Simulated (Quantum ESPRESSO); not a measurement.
# RbBH₄: infrared lines

RbBH₄, cubic, space group F4̄3m (No. 216), with a = 6.843 Å. The modes were computed with PBEsol in Quantum ESPRESSO (a plane-wave cutoff of 925 eV and 6 × 6 × 6 k-points), at the computed lattice constants. Each line is drawn with a width of 12 cm⁻¹, chosen for the plot; the lines are those of transverse modes, and the longitudinal ones of polar modes lie higher.

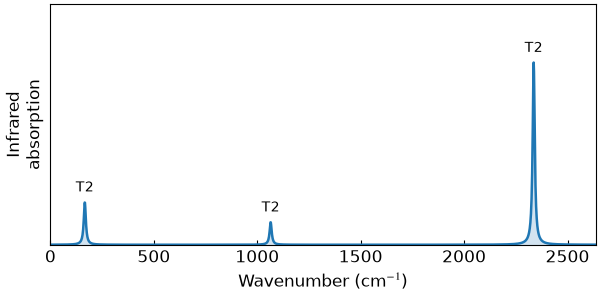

The primitive cell has six atoms, so there are 15 optical modes at the zone centre; they fall on six frequencies. In the infrared spectrum the T2 mode at 2336.5 cm⁻¹ stands out.

```
frequency (cm⁻¹)  modes  symmetry  infrared (strongest = 100)
           166.3      3        T2                          23
           322.2      3        T1                           0
          1064.8      3        T2                          12
          1194.2      2         E                           0
          2280.5      1        A1                           0
          2336.5      3        T2                         100
```

Whether RbBH₄ takes this structure at room conditions isn't tested here.

Measured cost of this study's runs, whether or not they are used above (PBEsol, RbBH4, 6 atoms, k-mesh 6×6×6, cutoff 68 Ry), on shared hosts:

| program | run | hardware | wall time |
| --- | --- | --- | --- |
| Quantum ESPRESSO's pw.x | SCF | 4 MPI ranks of Arm Neoverse V2 | 6.1 s |
| Quantum ESPRESSO's ph.x | phonons by linear response | 4 MPI ranks of Arm Neoverse V2 | 2.8 min |
| Quantum ESPRESSO's dynmat.x | zone-centre modes, IR and Raman | 1 thread of Arm Neoverse V2 | 0.47 s |

Each time is that of one step. Some steps read the files of earlier runs, which need not all be listed here.

[This study's Quantum ESPRESSO runs used version 7.5.]
